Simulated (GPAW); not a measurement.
# CuI (Marshite) (F-43m) in GPAW: a series of runs

Aim: see how the results for CuI (Marshite) move with the level of theory and the settings. Levels: r2SCAN, PBE, PBE+U. Tasks: equation of state, density of states.

Program: GPAW 26.7.0. These are calculated values, not measurements. Logs are shortened: lines on timing, memory, paths and dates and some standing lists are left out, and cuts for length are marked. The log counts tension as positive stress, the text compression.

## 1. The crystal as given

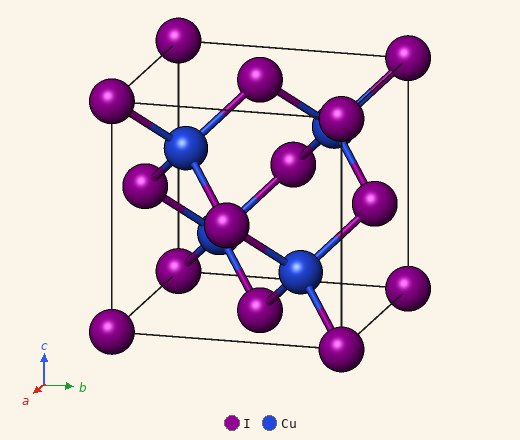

The structure, seen slightly off an axis (iodine purple, copper blue).

## 2. Equation of state, r2SCAN

The input, run.py:

```python
from ase import Atoms
from ase.eos import EquationOfState
from ase.io import Trajectory
from ase.units import GPa
from gpaw import GPAW, PW

atoms = Atoms(['I', 'Cu'],
              cell=[[0.0, 3.0315, 3.0315],
                    [3.0315, 0.0, 3.0315],
                    [3.0315, 3.0315, 0.0]],
              scaled_positions=[[0.0, 0.0, 0.0],
                                [0.75, 0.75, 0.75]],
              pbc=True)

traj = Trajectory('eos.traj', 'w')
volumes, energies = [], []
for x in [0.94, 0.96, 0.98, 1.0, 1.02, 1.04, 1.06]:
    a = atoms.copy()
    a.set_cell(atoms.cell * x**(1 / 3), scale_atoms=True)
    calc = GPAW(mode=PW(600),
                xc='MGGA_X_R2SCAN+MGGA_C_R2SCAN',
                kpts={'size': (8, 8, 8), 'gamma': True},
                occupations={'name': 'fermi-dirac', 'width': 0.05},
                nbands=19,
                convergence={'density': 1e-05, 'energy': 1e-05},
                maxiter=150,
                txt=f'eos-{x:.2f}.txt')
    a.calc = calc
    energies.append(a.get_potential_energy(force_consistent=True))
    volumes.append(a.get_volume())
    p = -a.get_stress()[:3].mean() / GPa
    calc.write(f'eos-{x:.2f}.gpw')
    traj.write(a)
    print(f'{x:.2f} {volumes[-1]:10.4f} A^3 {energies[-1]:14.6f} eV {p:9.3f} GPa', flush=True)

v0, e0, B = EquationOfState(volumes, energies, eos='birchmurnaghan').fit()
print(f'V0 = {v0:.4f} A^3, E0 = {e0:.6f} eV, B0 = {B / GPa:.2f} GPa')
```

Potentials or basis: GPAW PAW data sets (gpaw-data 1.2.1), pw.

Run with:

```sh
$ OMP_NUM_THREADS=1 python run.py
```

The log of the run:

```text
__  _  _
 | _ |_)|_||  |
 |__||  | ||/\| - 26.7.0

Input parameters:
  mode=PW(ecut=600.0),
  convergence={'density': 1e-05, 'energy': 1e-05},
  kpts=MonkhorstPack(size=(8, 8, 8), gamma=True),
  maxiter=150,
  nbands=19,
  occupations=Occupations(name='fermi-dirac', width=0.05),
  xc=XC(name='MGGA_X_R2SCAN+MGGA_C_R2SCAN')

Diagonalizing LCAO Hamiltonian
Converting LCAO to pw mode

                     Cu

       I

Atoms  # Å, Bohr magnetons
|   | symbol |        x |        y |        z |    initial magnetic moments |
|---|--------|----------|----------|----------|-----------------------------|
| 0 |      I | 0.000000 | 0.000000 | 0.000000 | ( 0.0000,  0.0000,  0.0000) |
| 1 |     Cu | 4.454423 | 4.454423 | 4.454423 | ( 0.0000,  0.0000,  0.0000) |

Unit cell  # Å
| periodic |        x |        y |        z |  lengths |    angles |
|----------|----------|----------|----------|----------|-----------|
|      yes | 0.000000 | 2.969615 | 2.969615 | 4.199670 | 60.000000 |
|      yes | 2.969615 | 0.000000 | 2.969615 | 4.199670 | 60.000000 |
|      yes | 2.969615 | 2.969615 | 0.000000 | 4.199670 | 60.000000 |

Number of symmetries: 24
Symmetry operations  # r_c * U_cc + t_c -> r_c
|    | kind |            matrix            |
|----|------|------------------------------|
|  0 |  E   |  1, 0, 0,  0, 1, 0,  0, 0, 1 |
|  1 |  σ   |  1, 0, 0,  0, 0, 1,  0, 1, 0 |
|  2 |  σ   |  1, 0,-1,  0, 1,-1,  0, 0,-1 |
|  3 |  C3  |  1, 0,-1,  0, 0,-1,  0, 1,-1 |
|  4 |  C3  |  1,-1, 0,  0,-1, 1,  0,-1, 0 |
|  5 |  σ   |  1,-1, 0,  0,-1, 0,  0,-1, 1 |
|  6 |  σ   |  0, 1, 0,  1, 0, 0,  0, 0, 1 |
|  7 |  C3  |  0, 1, 0,  0, 0, 1,  1, 0, 0 |
|  8 |  C2  |  0, 1,-1,  1, 0,-1,  0, 0,-1 |
|  9 |  S4  |  0, 1,-1,  0, 0,-1,  1, 0,-1 |
| 10 |  C3  |  0, 0, 1,  1, 0, 0,  0, 1, 0 |
| 11 |  σ   |  0, 0, 1,  0, 1, 0,  1, 0, 0 |
| 12 |  S4  |  0, 0,-1,  1, 0,-1,  0, 1,-1 |
| 13 |  C3  |  0, 0,-1,  0, 1,-1,  1, 0,-1 |
| 14 |  S4  |  0,-1, 1,  1,-1, 0,  0,-1, 0 |
| 15 |  C2  |  0,-1, 1,  0,-1, 0,  1,-1, 0 |
| 16 |  C3  |  0,-1, 0,  1,-1, 0,  0,-1, 1 |
| 17 |  S4  |  0,-1, 0,  0,-1, 1,  1,-1, 0 |
| 18 |  S4  | -1, 1, 0, -1, 0, 1, -1, 0, 0 |
| 19 |  C3  | -1, 1, 0, -1, 0, 0, -1, 0, 1 |
| 20 |  C3  | -1, 0, 1, -1, 1, 0, -1, 0, 0 |
| 21 |  S4  | -1, 0, 1, -1, 0, 0, -1, 1, 0 |
| 22 |  σ   | -1, 0, 0, -1, 1, 0, -1, 0, 1 |
| 23 |  C2  | -1, 0, 0, -1, 0, 1, -1, 1, 0 |

BZ-sampling:
  Number of BZ points: 512
  Number of IBZ points: 29

  Monkhorst-Pack size: [8, 8, 8]
  Monkhorst-Pack shift: [0.0625, 0.0625, 0.0625]

K-points  # in reciprocal-cell coordinates
|     |                                coordinates |     weight |
|-----|--------------------------------------------|------------|
|   0 | (  0.00000000,   0.00000000,   0.00000000) | 0.00195312 |
|   1 | (  0.12500000,   0.12500000,   0.00000000) | 0.01171875 |
|   2 | (  0.12500000,   0.12500000,   0.12500000) | 0.01562500 |
|   3 | (  0.25000000,   0.12500000,   0.12500000) | 0.02343750 |
|   4 | (  0.25000000,   0.25000000,   0.00000000) | 0.01171875 |
|   5 | (  0.25000000,   0.25000000,   0.12500000) | 0.04687500 |
|   6 | (  0.25000000,   0.25000000,   0.25000000) | 0.01562500 |
|   7 | (  0.37500000,   0.25000000,  -0.37500000) | 0.04687500 |
|   8 | (  0.37500000,   0.25000000,   0.12500000) | 0.04687500 |
|   9 | (  0.37500000,   0.25000000,   0.25000000) | 0.04687500 |
| ... |                                            |            |
|  28 | (  0.50000000,   0.50000000,   0.50000000) | 0.00781250 |

Plane wave coefficients: 1807
Cutoff: 600.0 eV

Spin-components: 1 (collinear spins)
Bands:           19
Projectors:      11
Spin-degeneracy: 2
Datatype:        complex128

Parallelization:
  kpt:    1
  domain: 1
  band:   1

Density:
  Valence electrons: 18.0
  Components: 1
  Grid points: [24 24 24]
  Charge: 0.0  # |e|

Potential:
  Grid points: [24 24 24]

species:
  I:
    name:    Iodine
    Z:       53.0
    valence: 7
    core:    46
    charge:  0.0  # [|e|]
    compensation charges:
      type: gauss
      rc: 0.37  # [Å]
      lmax: 2
    cutoffs:
      filter: 2.06  # [Å]
      core: 2.90  # [Å]
    projectors
    | kind |    occ | energy [eV] | rcut [Å] |
    |------|--------|-------------|----------|
    |   5s |  2.000 |     -17.382 |    1.164 |
    |   5p |  5.000 |      -7.088 |    1.164 |
    |    s |        |       9.829 |    1.164 |
    |    p |        |      20.123 |    1.164 |
    |    d |        |       0.000 |    1.164 |

    Using partial waves for I as LCAO basis

  Cu:
    name:    Copper
    Z:       29.0
    valence: 11
    core:    18
    charge:  0.0  # [|e|]
    compensation charges:
      type: gauss
      rc: 0.33  # [Å]
      lmax: 2
    cutoffs:
      filter: 2.06  # [Å]
      core: 2.43  # [Å]
    projectors
    | kind |    occ | energy [eV] | rcut [Å] |
    |------|--------|-------------|----------|
    |   4s |  1.000 |      -4.609 |    1.164 |
    |   4p |  0.000 |      -0.698 |    1.164 |
    |   3d | 10.000 |      -5.039 |    1.058 |
    |    s |        |      22.603 |    1.164 |
    |    p |        |      26.513 |    1.164 |
    |    d |        |      22.172 |    1.058 |

    Using partial waves for Cu as LCAO basis

Reference energy: -238562.247507  # eV

eigensolver:
  PPCG
  Converge bands: occupied
  niter=2

density mixing:
  MSR1-Mixer
  Pratt-step length: 0.05
  Maximum mixing coefficient: 0.75
  Old densities: 10
  SVD Regularization: 0.005
  Good broyden scale: 1.0
  Trust region scale: 1.0
  Backstep threshold: 4.0
  History deletion threshold: 6.0
  Fourier metric: weight=20.0, sigma=0.015

occupation numbers:
  Fermi-Dirac:
    width: 0.0500  # eV

poisson solver:
  ecut: 4800.0  # eV

xc functional:
  name: MGGA_X_R2SCAN+MGGA_C_R2SCAN with 2 nearest neighbor stencil

convergence criteria:
[... 6 lines left out ...]
|iter     | |      energy | eigst |  dens |
|---------|-|-------------|-------|-------|
|iter:   1| |  -28.553410 | +0.03 |       |
|iter:   2| |  -27.044171 | -1.12 | -1.25 |
|iter:   3| |  -27.045542 | -2.85 | -1.49 |
|iter:   4| |  -27.049251 | -2.72 | -1.56 |
|iter:   5| |  -27.065727 | -2.89 | -1.74 |
|iter:   6| |  -27.065968 | -3.15 | -1.92 |
|iter:   7| |  -27.065768 | -4.47 | -2.65 |
|iter:   8| |  -27.065782 | -5.71 | -2.84 |
|iter:   9| |  -27.065759c| -6.59 | -2.96 |
|iter:  10| |  -27.065716c| -5.76 | -3.04 |
|iter:  11| |  -27.065714c| -6.37 | -3.47 |
|iter:  12| |  -27.065714c| -7.46c| -4.10 |
|iter:  13| |  -27.065714c| -7.77c| -5.01c|

Converged in 13 steps
Energy contributions relative to reference atoms: (reference = -238562.247507)

Energy contributions:
  Kinetic:           8.141867
  Coulomb:          -6.857471
  Zero:             -0.300154
  External:          0.000000
  Xc:              -28.049957
  Entropy:          -0.000000
  Spinorbit:         0.000000
  ----------------------------
  Free energy:     -27.065714
  Extrapolated:    -27.065714

dipole moment: (-26.761303, -26.761303, -26.761303)  # |e|*Ang

Fermi level: 5.914
Eigenvalues  # (at kpt = [0.000, 0.000, 0.000])
| band index |      eig [eV] | occ [0-2] |
|------------|---------------|-----------|
|          0 |        -9.895 |     2.000 |
|          1 |         0.886 |     2.000 |
|          2 |         0.886 |     2.000 |
|          3 |         0.886 |     2.000 |
|          4 |         2.896 |     2.000 |
|          5 |         2.896 |     2.000 |
[... 9 lines left out ...]
|         15 |        15.224 |     0.000 |
|         16 |        16.721 |     0.000 |
|        ... |               |           |
|         18 |        16.721 |     0.000 |

Gap: 1.792 eV
Transition (v -> c):
  (s=0, k=0, n=8, [0.00, 0.00, 0.00]) -> (s=0, k=0, n=9, [0.00, 0.00, 0.00])
No difference between direct/indirect transitions

Stress tensor  # eV/Ang^3
|         x |         y |         z |
|-----------|-----------|-----------|
| -0.017635 |  0.000000 |  0.000000 |
|  0.000000 | -0.017635 |  0.000000 |
|  0.000000 |  0.000000 | -0.017635 |

# Writing to eos-0.94.gpw (mode='')
```

It took 7.9 min on 1 thread of Arm Neoverse V2, shared host; peak memory 1 GiB.

What came out:

```yaml
Equilibrium_volume: "27.74 Å³/atom (rough: see the caveat)"
Bulk_modulus: 43 GPa (rough)
```

Energy against volume, from the lowest point:
```csv
volume (Å³/atom),energy (meV/atom)
26.188,13.25
26.745,5.19
27.302,0.92
27.859,0.00
28.417,2.05
28.974,6.70
29.531,13.65
```

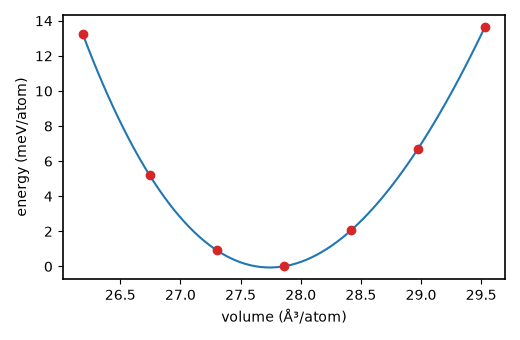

E(V) and its fit.

Caveat: with these Cu and Au data sets, volumes or pressures lay over 1.5 % or 2 GPa off other programs in two to four cells of ten; the PAW data sets were made with another functional, which shifts forces and pressure a little; the run has no spin polarisation. The run has no spin-orbit coupling, so splittings on I are missing.

(Continued in part 2 of 2.)
